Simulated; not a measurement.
## GaN (P6_3mc): Mg_i (void), q = +1

Aim: the structure, spin and electronic states of Mg_i (void) in GaN (P6_3mc) with charge +1. The model is a cell of 72 host atoms with 1 Mg put in.

Calculated with an electronic-structure code; plane-wave PAW DFT, r2SCAN; relaxation and single points of a defect supercell at fixed charge in a uniform background.

### Step 1. Set-up

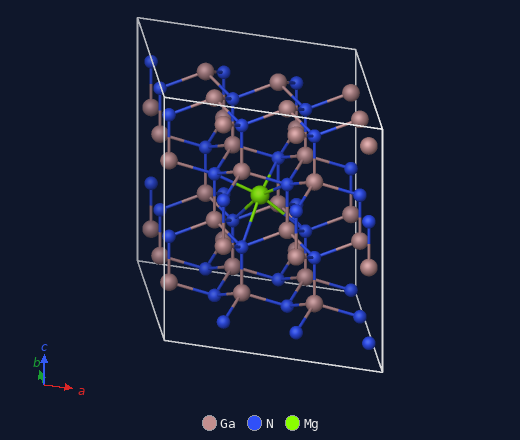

The cell as given, from a free direction (gallium pink, nitrogen blue, magnesium green). Bonds to atoms that aren't drawn are left out.

The cell holds 73 atoms: 36 Ga, 36 N and 1 Mg. Its edges and angles: a = 9.550 Å, b = 9.550 Å, c = 10.368 Å, α = 90.0°, β = 90.0°, γ = 120.0°. It derives from GaN (space group P6_3mc). Nearest the centre at fractional (0.667, 0.667, 0.094): Mg73 at 0.00 Å, N68 at 2.08 Å, Ga70 at 2.08 Å, N60 at 2.08 Å, Ga62 at 2.08 Å, N36 at 2.08 Å, Ga38 at 2.08 Å, N71 at 2.45 Å. The cell carries charge +1.

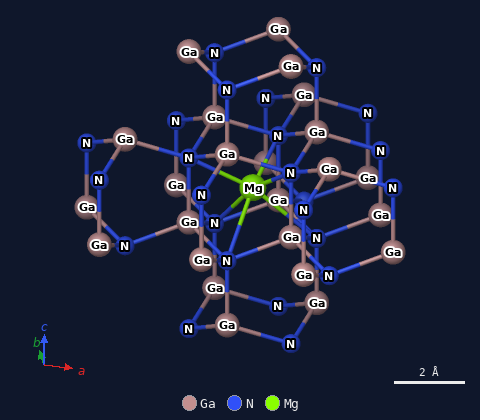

The atoms within 5 Å of the centre.

Coordinates:

```xyz
73
Lattice="9.5498 0.0000 0.0000 -4.7749 8.2704 0.0000 0.0000 0.0000 10.3677" Properties=species:S:1:pos:R:3 pbc="T T T"
Ga    1.5916    0.9189    2.5873
Ga    0.0000    1.8379    5.1792
N     1.5916    0.9189    4.5405
N     0.0000    1.8379    1.9486
Ga    1.5916    0.9189    7.7711
Ga    0.0000    1.8379   10.3630
N     1.5916    0.9189    9.7243
N     0.0000    1.8379    7.1324
Ga    0.0000    3.6757    2.5873
Ga   -1.5916    4.5947    5.1792
N     0.0000    3.6757    4.5405
N    -1.5916    4.5947    1.9486
Ga    0.0000    3.6757    7.7711
Ga   -1.5916    4.5947   10.3630
N     0.0000    3.6757    9.7243
N    -1.5916    4.5947    7.1324
Ga   -1.5916    6.4325    2.5873
Ga   -3.1833    7.3515    5.1792
N    -1.5916    6.4325    4.5405
N    -3.1833    7.3515    1.9486
Ga   -1.5916    6.4325    7.7711
Ga   -3.1833    7.3515   10.3630
N    -1.5916    6.4325    9.7243
N    -3.1833    7.3515    7.1324
Ga    4.7749    0.9189    2.5873
Ga    3.1833    1.8379    5.1792
N     4.7749    0.9189    4.5405
N     3.1833    1.8379    1.9486
Ga    4.7749    0.9189    7.7711
Ga    3.1833    1.8379   10.3630
N     4.7749    0.9189    9.7243
N     3.1833    1.8379    7.1324
Ga    3.1833    3.6757    2.5873
Ga    1.5916    4.5947    5.1792
N     3.1833    3.6757    4.5405
N     1.5916    4.5947    1.9486
Ga    3.1833    3.6757    7.7711
Ga    1.5916    4.5947   10.3630
N     3.1833    3.6757    9.7243
N     1.5916    4.5947    7.1324
Ga    1.5916    6.4325    2.5873
Ga    0.0000    7.3515    5.1792
N     1.5916    6.4325    4.5405
N     0.0000    7.3515    1.9486
Ga    1.5916    6.4325    7.7711
Ga    0.0000    7.3515   10.3630
N     1.5916    6.4325    9.7243
N     0.0000    7.3515    7.1324
Ga    7.9582    0.9189    2.5873
Ga    6.3665    1.8379    5.1792
N     7.9582    0.9189    4.5405
N     6.3665    1.8379    1.9486
Ga    7.9582    0.9189    7.7711
Ga    6.3665    1.8379   10.3630
N     7.9582    0.9189    9.7243
N     6.3665    1.8379    7.1324
Ga    6.3665    3.6757    2.5873
Ga    4.7749    4.5947    5.1792
N     6.3665    3.6757    4.5405
N     4.7749    4.5947    1.9486
Ga    6.3665    3.6757    7.7711
Ga    4.7749    4.5947   10.3630
N     6.3665    3.6757    9.7243
N     4.7749    4.5947    7.1324
Ga    4.7749    6.4325    2.5873
Ga    3.1833    7.3515    5.1792
N     4.7749    6.4325    4.5405
N     3.1833    7.3515    1.9486
Ga    4.7749    6.4325    7.7711
Ga    3.1833    7.3515   10.3630
N     4.7749    6.4325    9.7243
N     3.1833    7.3515    7.1324
Mg    3.1833    5.5136    0.9720
```

The host's dielectric constants go in as inputs: (5.83, 5.83, 6.02) for the electrons alone, (10.10, 10.10, 11.19) with the ions, computed on the host (DFPT, PBEsol, on the r2SCAN cell), and a cell off the functional's own equilibrium shifts the ionic part.

The cell's shortest repeat is 9.5 Å.

The run is spin-polarised, with the moment locked to 1 μB.

### Step 2. Relaxation, r2SCAN

Random displacements of about 0.05 Å break the site symmetry at the start, so that the relaxation can reach a distorted minimum if there is one. Forces are taken at one point at (¼, ¼, ¼). The cell holds 1 electron fewer than the neutral one, with a uniform background that keeps it neutral on the whole. The electron count is odd, so at least one spin is unpaired; this run locks the moment at 1 μB.

qp1_M1.relax/input.yaml reads:

```yaml
crystal:
  lattice:
    - [9.54981763, 0.0, 0.0]
    - [-4.77490882, 8.27038467, 0.0]
    - [0.0, 0.0, 10.36766323]
  atoms:
    - { symbol: Ga, position: [0.22222222, 0.11111111, 0.24955312] }
    - { symbol: Ga, position: [0.11111111, 0.22222222, 0.49955312] }
    - { symbol: "N", position: [0.22222222, 0.11111111, 0.43794688] }
    - { symbol: "N", position: [0.11111111, 0.22222222, 0.18794688] }
    - { symbol: Ga, position: [0.22222222, 0.11111111, 0.74955312] }
    - { symbol: Ga, position: [0.11111111, 0.22222222, 0.99955312] }
    - { symbol: "N", position: [0.22222222, 0.11111111, 0.93794688] }
    - { symbol: "N", position: [0.11111111, 0.22222222, 0.68794688] }
    - { symbol: Ga, position: [0.22222222, 0.44444444, 0.24955312] }
    - { symbol: Ga, position: [0.11111111, 0.55555556, 0.49955312] }
    - { symbol: "N", position: [0.22222222, 0.44444444, 0.43794688] }
    - { symbol: "N", position: [0.11111111, 0.55555556, 0.18794688] }
    - { symbol: Ga, position: [0.22222222, 0.44444444, 0.74955312] }
    - { symbol: Ga, position: [0.11111111, 0.55555556, 0.99955312] }
    - { symbol: "N", position: [0.22222222, 0.44444444, 0.93794688] }
    - { symbol: "N", position: [0.11111111, 0.55555556, 0.68794688] }
    - { symbol: Ga, position: [0.22222222, 0.77777778, 0.24955312] }
    - { symbol: Ga, position: [0.11111111, 0.88888889, 0.49955312] }
    - { symbol: "N", position: [0.22222222, 0.77777778, 0.43794688] }
    - { symbol: "N", position: [0.11111111, 0.88888889, 0.18794688] }
    - { symbol: Ga, position: [0.22222222, 0.77777778, 0.74955312] }
    - { symbol: Ga, position: [0.11111111, 0.88888889, 0.99955312] }
    - { symbol: "N", position: [0.22222222, 0.77777778, 0.93794688] }
    - { symbol: "N", position: [0.11111111, 0.88888889, 0.68794688] }
    - { symbol: Ga, position: [0.55555556, 0.11111111, 0.24955312] }
    - { symbol: Ga, position: [0.44444444, 0.22222222, 0.49955312] }
    - { symbol: "N", position: [0.55555556, 0.11111111, 0.43794688] }
    - { symbol: "N", position: [0.44444444, 0.22222222, 0.18794688] }
    - { symbol: Ga, position: [0.55555556, 0.11111111, 0.74955312] }
    - { symbol: Ga, position: [0.44444444, 0.22222222, 0.99955312] }
    - { symbol: "N", position: [0.55555556, 0.11111111, 0.93794688] }
    - { symbol: "N", position: [0.44444444, 0.22222222, 0.68794688] }
    - { symbol: Ga, position: [0.55555556, 0.44444444, 0.24955312] }
    - { symbol: Ga, position: [0.44444444, 0.55555556, 0.49955312] }
    - { symbol: "N", position: [0.55555556, 0.44444444, 0.43794688] }
    - { symbol: "N", position: [0.44444444, 0.55555556, 0.18794688] }
    - { symbol: Ga, position: [0.55555556, 0.44444444, 0.74955312] }
    - { symbol: Ga, position: [0.44444444, 0.55555556, 0.99955312] }
    - { symbol: "N", position: [0.55555556, 0.44444444, 0.93794688] }
    - { symbol: "N", position: [0.44444444, 0.55555556, 0.68794688] }
    - { symbol: Ga, position: [0.55555556, 0.77777778, 0.24955312] }
    - { symbol: Ga, position: [0.44444444, 0.88888889, 0.49955312] }
    - { symbol: "N", position: [0.55555556, 0.77777778, 0.43794688] }
    - { symbol: "N", position: [0.44444444, 0.88888889, 0.18794688] }
    - { symbol: Ga, position: [0.55555556, 0.77777778, 0.74955312] }
    - { symbol: Ga, position: [0.44444444, 0.88888889, 0.99955312] }
    - { symbol: "N", position: [0.55555556, 0.77777778, 0.93794688] }
    - { symbol: "N", position: [0.44444444, 0.88888889, 0.68794688] }
    - { symbol: Ga, position: [0.88888889, 0.11111111, 0.24955312] }
    - { symbol: Ga, position: [0.77777778, 0.22222222, 0.49955312] }
    - { symbol: "N", position: [0.88888889, 0.11111111, 0.43794688] }
    - { symbol: "N", position: [0.77777778, 0.22222222, 0.18794688] }
    - { symbol: Ga, position: [0.88888889, 0.11111111, 0.74955312] }
    - { symbol: Ga, position: [0.77777778, 0.22222222, 0.99955312] }
    - { symbol: "N", position: [0.88888889, 0.11111111, 0.93794688] }
    - { symbol: "N", position: [0.77777778, 0.22222222, 0.68794688] }
    - { symbol: Ga, position: [0.88888889, 0.44444444, 0.24955312] }
    - { symbol: Ga, position: [0.77777778, 0.55555556, 0.49955312] }
    - { symbol: "N", position: [0.88888889, 0.44444444, 0.43794688] }
    - { symbol: "N", position: [0.77777778, 0.55555556, 0.18794688] }
    - { symbol: Ga, position: [0.88888889, 0.44444444, 0.74955312] }
    - { symbol: Ga, position: [0.77777778, 0.55555556, 0.99955312] }
    - { symbol: "N", position: [0.88888889, 0.44444444, 0.93794688] }
    - { symbol: "N", position: [0.77777778, 0.55555556, 0.68794688] }
    - { symbol: Ga, position: [0.88888889, 0.77777778, 0.24955312] }
    - { symbol: Ga, position: [0.77777778, 0.88888889, 0.49955312] }
    - { symbol: "N", position: [0.88888889, 0.77777778, 0.43794688] }
    - { symbol: "N", position: [0.77777778, 0.88888889, 0.18794688] }
    - { symbol: Ga, position: [0.88888889, 0.77777778, 0.74955312] }
    - { symbol: Ga, position: [0.77777778, 0.88888889, 0.99955312] }
    - { symbol: "N", position: [0.88888889, 0.77777778, 0.93794688] }
    - { symbol: "N", position: [0.77777778, 0.88888889, 0.68794688] }
    - { symbol: Mg, position: [0.666667, 0.666667, 0.09375] }
  host:
    repeats: [3, 3, 2]
    atoms:
      - { symbol: Ga, position: [0.66666667, 0.33333333, 0.49910624] }
      - { symbol: Ga, position: [0.33333333, 0.66666667, 0.99910624] }
      - { symbol: "N", position: [0.66666667, 0.33333333, 0.87589376] }
      - { symbol: "N", position: [0.33333333, 0.66666667, 0.37589376] }
total_charge: 1
basis:
  ecutwfc: 500
  xc_grid: 2
hamiltonian:
  xc: r2scan
  pseudopotentials: { kind: paw, paw: { folder: soft_1 } }
kpoints:
  mp_grid: { grid: [1, 1, 1], shift: [0.25, 0.25, 0.25] }
magnetization:
  spin_polarized: true
  initial_magnetization: 1
  spin_locking: { lock_magnetization: hard }
scf:
  occupations: { method: fixed }
  max_iter: 80
output:
  forces: true
  charged_corrections:
    epsilon: [5.83, 5.83, 6.02]
    static_epsilon: [10.1, 10.1, 11.19]
    defect_position: [0.666667, 0.666667, 0.09375]
relax:
  f_tol: 0.02
  max_steps: 80
  random_displacement: { amplitude: 0.05, seed: 1711 }
checkpoint:
  write: "../qp1_M1.relax.run"
  compress: false
  write_wavefunctions: true
  write_every: 100000
```

Run with:

```console
$ dft run input.yaml --threads 4 --pin off --max-ram 15073MiB --backend cpu --events-out ev --progress --plain --runs-dir out
```

Numbers of over 12 decimals in the logs are rounded to 6 here.

What it wrote:

```text
[... repeated set-up lines and file paths are left out, and long positions are rounded to six places ...]
Warning: This run holds its total moment fixed (magnetization.spin_locking.lock_magnetization: hard) and mixes its density by anderson or broyden (scf.mixing.algorithm, typed or taken by auto). [...]
Engine: dft, aarch64-unknown-linux-gnu
Pseudopotentials: kind: paw
Pseudopotential: Ga, paw, valence charge 13, recommended cutoff 500 eV (meta_gga), soft_1/Ga.paw
Pseudopotential: N, paw, valence charge 5, recommended cutoff 500 eV (meta_gga), soft_1/N.paw
Pseudopotential: Mg, paw, valence charge 10, recommended cutoff 500 eV (meta_gga), soft_1/Mg.paw
Functional definition: r2SCAN
  parameter k0 = 0.174
  parameter k1 = 0.065
  parameter a1 = 4.9479
  exchange = r2scan_x(k0 = k0, k1 = k1, a1 = a1)
  correlation = r2scan_c
Crystal: 73 atoms, lattice volume = 818.845 Å³
Basis set: ecut = 500 eV, 20899 PW (Γ), exchange–correlation on 144×144×160 points (8 copies of the dense FFT grid, shifted against one another)
Bands: 402, of which v1, the nominal top of the filled ones, is band 329 counted from 1 (328 counted from 0)
Symmetry: 1 space group operations
k-points: 1
Non-local potential: Ga, projectors of the file, l = 0: 2, l = 1: 2, l = 2: 3, l = 3: 1
Non-local potential: N, projectors of the file, l = 0: 2, l = 1: 2, l = 2: 1
Non-local potential: Mg, projectors of the file, l = 0: 3, l = 1: 2, l = 2: 1
PAW form: soft (Blöchl's): semilocal exchange-correlation on the pseudo side does not see the compensation charge
PAW frozen core: Ga, regenerated for the run's functional (the file was generated under x = pbe(κ = 0.804, μ = 0.219515), c = pbe(β = 0.066725))
PAW frozen core: N, regenerated for the run's functional (the file was generated under x = pbe(κ = 0.804, μ = 0.219515), c = pbe(β = 0.066725))
PAW frozen core: Mg, regenerated for the run's functional (the file was generated under x = pbe(κ = 0.804, μ = 0.219515), c = pbe(β = 0.066725))
PAW one-centre angular grid: Ga, 590 points (default); XC on 160 Gauss nodes
PAW one-centre angular grid: N, 302 points (default); XC on 160 Gauss nodes
PAW one-centre angular grid: Mg, 302 points (default); XC on 224 Gauss nodes
Initial density: superposition of atomic densities (chi_scale 0.1, normalization cell, long waves kept (reshape's long-wave potential 0.29 eV rms))
Starting moments: Σ|m| = 1 μB on 73 of 73 sites
Initial wavefunctions: pseudopotential atomic-orbital guess
Functional: x = r2scan, c = r2scan; τ floored in thin density (d = 2e-4 eV/Å³)
SCF iter   1: F=—  HF=-152298.655560 eV  |F-HF|=—  |Δ(HF+E_count)|=         —  Δρ=6.00e-2 (↑5.86e-2 ↓6.00e-2)  dr2=9.16e1  dr2_τ=2.52e0  dr2_m=5.65e-2  M=1.000 μB ∫|m|=1.026 μB  β_m=1.20  ethr=3.10e-3  ⟨swp⟩=5.0  Hψ=2293  notcnv=0  defer=140
preconditioner: auto → Resta (q_TF=auto, 2.630 Å⁻¹)  ε∞=4.4  [insulator: Δε(μ)=0.844 eV  Ē_g=17.983 eV  n_scr=236 (ndim 8)  ℏωp=33.1 eV  f_vac=0.000  ε∞_Penn≈4.4]
spin=Collinear: Resta preconditioning applied to the charge; magnetization (m = ρ↑ − ρ↓) channel mixes plain (no charge-response kernel on spin).
SCF iter   2: F=—  HF=-152283.046883 eV  |F-HF|=—  |Δ(HF+E_count)|=    1.56e1  Δρ=3.80e-2 (↑3.80e-2 ↓3.77e-2)  dr2=3.39e1  dr2_τ=1.25e-1  dr2_m=1.20e-3  M=1.000 μB ∫|m|=1.134 μB  β_m=1.20  ethr=3.10e-3  ⟨swp⟩=2.0  Hψ=1517  notcnv=0  defer=135  κ⁻¹=1.0e0(r=1)
SCF iter   3: F=—  HF=-152279.805159 eV  |F-HF|=—  |Δ(HF+E_count)|=    3.24e0  Δρ=1.68e-2 (↑1.64e-2 ↓1.68e-2)  dr2=5.22e0  dr2_τ=3.04e-2  dr2_m=5.03e-3  M=1.000 μB ∫|m|=1.161 μB  β_m=1.20  ethr=3.10e-3  ⟨swp⟩=2.5  Hψ=1320  notcnv=0  defer=142  κ⁻¹=7.9e-2(r=2)
[...]
Magnetization: 1.0000 μB (329.0000 up, 328.0000 down)
Absolute magnetization: 1.0785 μB (∫|ρ↑−ρ↓|, with the PAW one-centre terms)
Spin contamination: 0.0004 ħ² per cell (⟨S²⟩ above its minimum at these occupations)
Per-site moments (μB) at R_I (Å): [(0.00124707, 0.798923), (0.00101711, 0.799109), (0.012239, 0.799109), [... 70 left out ...]
Free energy (F): -152284.456992 eV
Harris-Foulkes:  -152284.456992 eV  (|F-HF|=9.02e-10)
Internal energy: -152284.456992 eV  (E = F + TS)
E sigma→0 (E₀):  -152284.456992 eV
Fermi energy:    13.377562 (↑ 13.377562, ↓ 9.368006) eV
--- Per-component energies (eV) ---
  E_band       = -740.133106
  E_kinetic    = 8732.632884
  E_local      = -52109.064257  (includes V_loc(G=0)·N_el)
  E_nonlocal   = -1717.830503
  E_hartree    = 32735.428309
  E_xc         = -4196.790667
  E_vxc        = -5078.289508  (∫ρ·V_xc dr)
  E_paw        = -77384.887795  (= ΣΔE_a)
  E_vpaw       = -16315.476072  (= ΣTr[D̂ρ^β])
  E_aug_tail   = 0.000955  (compensation charges beyond the density's cutoff)
  E_vtau       = 277.036212  (kinetic-family band-sum trace: ∫τ·v_τ [+ j·A + Jᵃ·Aᵃ] dr)
  E_ewald      = -58319.345025
  E_core_change = -24.600893  (= ΣΔE_core)
  E_smearing   = -0.000000  (= −TS)
  E_closure    = 0.000000  (closes the sum)
  E_deformation_potential = 18.389901  (in the stress; not in F)
  Σ components = -152284.456992   (vs F -152284.456992, Δ=0.00e0)
--- Forces (eV/Å), atoms counted from 1 ---
  atom   1  Ga    -0.00357117     0.00079854    -0.00619512
  atom   2  Ga    -0.00057543     0.00129772    -0.00437049
  [... 33 atoms left out ...]
  atom  36  N      0.01558013     0.00895136     0.00177022
  [... 1 atom left out ...]
  atom  38  Ga    -0.01042105    -0.00639682     0.01858269
  [... 2 atoms left out ...]
  atom  41  Ga    -0.01451412     0.00566636    -0.01271450
  [... 18 atoms left out ...]
  atom  60  N     -0.01801130     0.00991559    -0.00059399
  [... 1 atom left out ...]
  atom  62  Ga     0.01090899    -0.00698152     0.01359150
  [... 2 atoms left out ...]
  atom  65  Ga     0.01310843     0.00967499    -0.01098545
  [... 2 atoms left out ...]
  atom  68  N     -0.00039408    -0.01787365     0.00128580
  [... 1 atom left out ...]
  atom  70  Ga     0.00176259     0.01176294     0.01511274
  atom  71  N      0.00140692     0.00384090    -0.01484523
  [... 1 atom left out ...]
  atom  73  Mg    -0.00153477    -0.00035759    -0.00777808
  max |Σ_I F_I| component: 6.00e-3 eV/Å
--- Charged-cell corrections in eV (Makov–Payne, q = +1.000 e, ε = [10.100, 10.100, 11.190]) ---
  F (periodic)     = -152284.456992  (uncorrected; the corrections below are reported, never added to it)
  E_corr1          = +0.209877  (monopole, q²α_M/2ε̄L, of the cell on which ε is isotropic)
  F Makov-Payne    = -152284.247115  (F + E_corr1; no measured alignment; for a localised charge, not one spread in a band: unchecked)
  no potential alignment in this run, which stands beside a crystal: run the host's input off dft write-host-input, and read the two finished runs by dft place-levels (neither reads a slab, a wire or a sheet, whose cell leaves a vacuum)
--- Band table (eV) ---
  k-point 0 ↑: bands = ["-67.8541", "-32.9970", "-32.9787", "-32.9776", [... 394 left out ...] "18.8637", "18.9376", "19.0815", "19.2294"]
  k-point 0 ↓: bands = ["-67.8530", "-32.9953", "-32.9769", "-32.9763", [... 394 left out ...] "18.9040", "18.9701", "19.1186", "19.2619"]
--- Relaxed structure (6 steps of the walk, 6 accepted, 0 SCFs on fresh bases) ---
  F+E_penalty+E_count = -152284.45699242 eV   max|allowed force component| = 1.848e-2 eV/Å
  atoms:
    - { symbol: Ga, position: [0.222827, 0.111321, 0.250339] }
    - { symbol: Ga, position: [0.111785, 0.222311, 0.496286] }
    [... 33 atoms left out ...]
    - { symbol: N, position: [0.447851, 0.557703, 0.184417] }
    [... 1 atom left out ...]
    - { symbol: Ga, position: [0.420396, 0.544122, 0.984600] }
    [... 2 atoms left out ...]
    - { symbol: Ga, position: [0.549751, 0.784375, 0.258486] }
    [... 18 atoms left out ...]
    - { symbol: N, position: [0.776613, 0.557573, 0.184584] }
    [... 1 atom left out ...]
    - { symbol: Ga, position: [0.790502, 0.543976, 0.984742] }
    [... 2 atoms left out ...]
    - { symbol: Ga, position: [0.901776, 0.784257, 0.258573] }
    [... 2 atoms left out ...]
    - { symbol: N, position: [0.776439, 0.886118, 0.184373] }
    [... 1 atom left out ...]
    - { symbol: Ga, position: [0.790171, 0.913774, 0.984461] }
    - { symbol: N, position: [0.884266, 0.775682, 0.941303] }
    [... 1 atom left out ...]
    - { symbol: Mg, position: [0.667116, 0.667000, 0.096366] }
[key lines of the parts left out:]
SCF converged after 2 iterations
```

Wall time 8 min (4 threads of Arm Neoverse V1, shared host); peak memory 5 GiB.

(Part 1 of 2 ends here.)

[Logs are printed without paths, hosts, clocks, repeated set-up lines and the standing remarks that a program may print on its own settings, such as how far it seeks lower states.]

[Hosts, paths, dates, database ids (printed as entryN), source tags and the programs' standing remarks are cut or masked in the printed files.]

[A defect's name tells the site on which it was built; relaxed atoms can leave that site.]

[For some hosts the program warned that the k-mesh of the response run may be too coarse for force constants and the static dielectric constant; such warnings are not shown here.]
